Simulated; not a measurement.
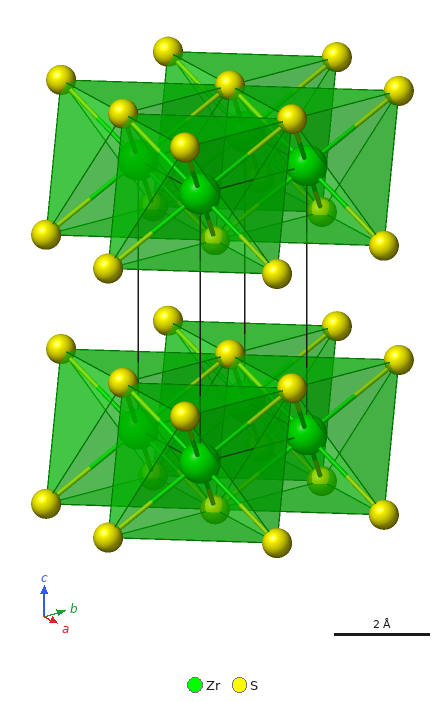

**Figure 1.** The structure (polyhedral view of the cell of the calculation, seen slightly off an axis; polyhedra are completed across the faces of the cell). An atom can appear more than once, as a periodic image.

## Run report: ZrS$_{2}$, single-point calculation

- system: ZrS$_{2}$ (P-3m1, 3 atoms in the cell)
- method: DFT PBE, scalar-relativistic, plane waves, PAW, no spin polarisation

The structure derives from an entry of the Crystallography Open Database. Figures and captions count atoms from 1; the log counts them from 0 in places.

Input:
```yaml
crystal:
  lattice:
    - [3.6299990406, 0.0, 0.0]
    - [-1.8149995203, 3.1436713848, 0.0]
    - [0.0, 0.0, 5.85]
  atoms:
    - { symbol: Zr, position: [0.0, 0.0, 0.0] }
    - { symbol: S, position: [0.3333333333, 0.6666666667, 0.2492] }
    - { symbol: S, position: [0.6666666667, 0.3333333333, 0.7508] }
basis:
  ecutwfc: 420
kpoints:
  mp_grid: { grid: [6, 6, 4] }
hamiltonian:
  xc: pbe
scf:
  occupations: { method: gaussian, width: 0.1 }
output:
  forces: true
  stress: true
  eigenvalues: true
```

Launched with:
```bash
dft run input.yaml --threads 2 --pin off --max-ram 5120MiB --backend cpu --events-out ev --progress --plain --runs-dir out
```

Log:
```
Engine: dft, aarch64-unknown-linux-gnu
Pseudopotentials: kind: paw
Pseudopotential: Zr, paw, valence charge 12, recommended cutoff 420 eV (normal), Zr.paw
Pseudopotential: S, paw, valence charge 6, recommended cutoff 420 eV (normal), S.paw
Functional definition: PBE
  parameter kappa = 0.804
  parameter beta = 0.06672455060314922
  exchange = pbe_x(kappa = kappa, mu = beta*pi^2/3)
  correlation = pbe_c(beta = beta)
Crystal: 3 atoms, lattice volume = 66.757 Å³
Basis set: ecut = 420 eV, 1303 PW (Γ), exchange–correlation on 50×50×80 points (8 copies of the dense FFT grid, shifted against one another)
Bands: 16, of which v1, the nominal top of the filled ones, is band 12 counted from 1 (11 counted from 0)
Symmetry: 12 space group operations
Space group: P-3m1 (ITA 164), of the structure as read, at distance tolerance 4.1e-5 Å
k-points: 24 of 144
Non-local potential: Zr, projectors of the file, l = 0: 3, l = 1: 2, l = 2: 2, l = 3: 2
Non-local potential: S, projectors of the file, l = 0: 2, l = 1: 2, l = 2: 2
PAW form: soft (Blöchl's): semilocal exchange-correlation on the pseudo side does not see the compensation charge
PAW one-centre angular grid: Zr, 590 points (default); XC on 64 Gauss nodes
PAW one-centre angular grid: S, 110 points (default); XC on 64 Gauss nodes
Initial density: superposition of atomic densities (neutral atoms: chi_scale 0, normalization atom), corrected by the library's trained network
Initial wavefunctions: pseudopotential atomic-orbital guess
Functional: x = pbe(κ = 0.804, μ = 0.2195149727645171), c = pbe(β = 0.06672455060314922)
SCF iter   1: F=—  HF=-5992.588252 eV  |F-HF|=—  |Δ(HF+E_count)|=         —  Δρ=1.30e-3  dr2=1.50e-3  ethr=1.77e-3  ⟨swp⟩=5.1  Hψ=2110  notcnv=0
preconditioner: auto → Resta (q_TF=auto, 2.301 Å⁻¹)  ε∞=6.3  [insulator: Δε(μ)=0.807 eV  Ē_g=7.878 eV  σ=0.100 eV  W_gap=1.00  n_scr=22 (ndim 8)  ℏωp=18.2 eV  f_vac=0.013  D(μ)=0.00/eV (n_scr^D=0)  ε∞_Penn≈6.3]
SCF iter   2: F=—  HF=-5992.587298 eV  |F-HF|=—  |Δ(HF+E_count)|=   9.54e-4  Δρ=6.85e-4  dr2=3.92e-4  ethr=6.27e-6  ⟨swp⟩=2.2  Hψ=781  notcnv=0
SCF iter   3: F=—  HF=-5992.587479 eV  |F-HF|=—  |Δ(HF+E_count)|=   1.81e-4  Δρ=1.48e-4  dr2=2.20e-5  ethr=1.63e-6  ⟨swp⟩=2.0  Hψ=532  notcnv=0
SCF iter   4: F=—  HF=-5992.587571 eV  |F-HF|=—  |Δ(HF+E_count)|=   9.15e-5  Δρ=8.97e-5  dr2=1.51e-5  ethr=9.17e-8  ⟨swp⟩=2.2  Hψ=567  notcnv=0
SCF iter   5: F=—  HF=-5992.587570 eV  |F-HF|=—  |Δ(HF+E_count)|=   9.37e-7  Δρ=4.40e-5  dr2=3.72e-6  ethr=6.29e-8  ⟨swp⟩=1.0  Hψ=384  notcnv=0
SCF iter   6: F=—  HF=-5992.587569 eV  |F-HF|=—  |Δ(HF+E_count)|=   4.72e-7  Δρ=1.33e-5  dr2=3.05e-7  ethr=1.55e-8  ⟨swp⟩=2.5  Hψ=504  notcnv=0
SCF iter   7: F=-5992.587569 eV  HF=-5992.587569 eV  |F-HF|=2.54e-9  |Δ(HF+E_count)|=   1.10e-8  Δρ=1.56e-6  dr2=2.50e-9  ethr=4.17e-10  ⟨swp⟩=4.4  Hψ=1260  notcnv=0
SCF 1 converged in 7 iterations: F = -5992.587569 eV  dr2 = 2.50e-9
  greatest PAW one-centre occupation: 0.995 electrons in one spin orbital (limit 2), on the Zr atom at site 0 (counted from 0), in its partial waves of l = 0
```

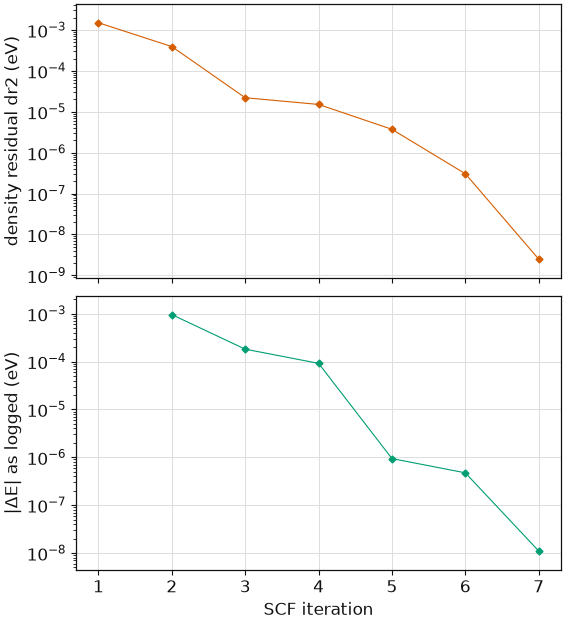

**Figure 2.** Convergence of the self-consistent field: density residual dr2 and size of the energy change against the SCF iteration. The residual falls at every step.

```
SCF converged after 7 iterations
Free energy (F): -5992.587569 eV
Harris-Foulkes:  -5992.587569 eV  (|F-HF|=2.54e-9)
Internal energy: -5992.587569 eV  (E = F + TS)
E sigma→0 (E₀):  -5992.587569 eV
Fermi energy:    7.763751 eV
--- Per-component energies (eV) ---
  E_band       = -159.006951
  E_kinetic    = 547.895733
  E_local      = -1279.724073  (includes V_loc(G=0)·N_el)
  E_nonlocal   = 134.664808
  E_hartree    = 447.493978
  E_xc         = -357.319285
  E_vxc        = -367.576304  (∫ρ·V_xc dr)
  E_paw        = -4153.886158  (= ΣΔE_a)
  E_vpaw       = -89.255634  (= ΣTr[D̂ρ^β])
  E_aug_tail   = 0.000026  (compensation charges beyond the density's cutoff)
  E_ewald      = -1331.712599
  E_smearing   = -0.000000  (= −TS)
  E_closure    = -0.000000  (closes the sum)
  Σ components = -5992.587569   (vs F -5992.587569, Δ=0.00e0)
--- Forces (eV/Å), atoms counted from 1 ---
  atom   1  Zr     0.00000000     0.00000000     0.00000000
  atom   2  S      0.00000000    -0.00000000     0.08351166
  atom   3  S     -0.00000000     0.00000000    -0.08351166
  max |Σ_I F_I| component: 1.39e-17 eV/Å
--- Stress (GPa, compression-positive) ---
        3.340468       0.000000       0.000000
       -0.000000       3.340468      -0.000000
        0.000000       0.000000       2.565214
  P = ⅓ Tr σ = 3.0820 GPa (30.820 kbar)
--- Band table (eV; the first three rows and the last of 24) ---
  k-point 0: bands = ["-41.5929", "-19.6742", "-19.5066", "-19.5066", "-5.4650", "-3.9234", "2.7857", "4.5394", "4.5394", "7.2683", "7.2683", "7.3692", "8.9167", "8.9167", "9.6232", "12.2340"]
  k-point 1: bands = ["-41.5929", "-19.6746", "-19.5066", "-19.5066", "-5.3418", "-4.1233", "3.2387", "4.5612", "4.5612", "6.4679", "7.1898", "7.1898", "8.8972", "8.8972", "9.9105", "12.4380"]
  k-point 2: bands = ["-41.5929", "-19.6749", "-19.5066", "-19.5066", "-5.1676", "-4.3701", "3.9620", "4.5838", "4.5838", "5.4441", "7.1136", "7.1136", "8.8774", "8.8774", "10.0490", "12.6580"]
  k-point 23: bands = ["-41.5681", "-19.7073", "-19.7073", "-19.6004", "-4.1087", "-4.1087", "3.7521", "3.7521", "4.2417", "5.2554", "5.4805", "5.4805", "9.7307", "10.2044", "10.2044", "13.0377"]
```

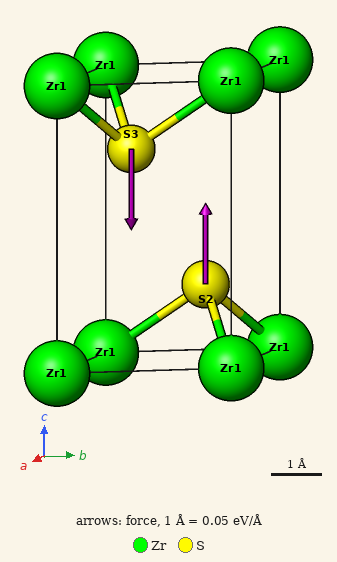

**Figure 3.** Forces on the atoms as pink arrows (ball-and-stick view of the cell of the calculation, seen slightly off an axis; atoms are numbered from 1 in the order of the input). The largest act on S2, S3 (0.08 eV/Å). The geometry is not a stationary point of this energy.

Results in brief:

| quantity | value |
| --- | --- |
| outcome | converged |
| space group (tolerance 0.01 Å) | P-3m1 (164) |
| electrons treated | 24 |
| free energy | −5992.5876 eV |
| Fermi energy | 7.764 eV |
| gap on the k-point mesh | 0.80 eV |
| pressure | 3.08 GPa |
| largest force (length of the vector) | 0.084 eV/Å |
| hardware | 2 threads of Arm Neoverse V2, 24 GiB of memory available, shared host |
| wall time | 0.82 s (CPU time 1.5 s) |
| peak memory | 0.29 GiB |
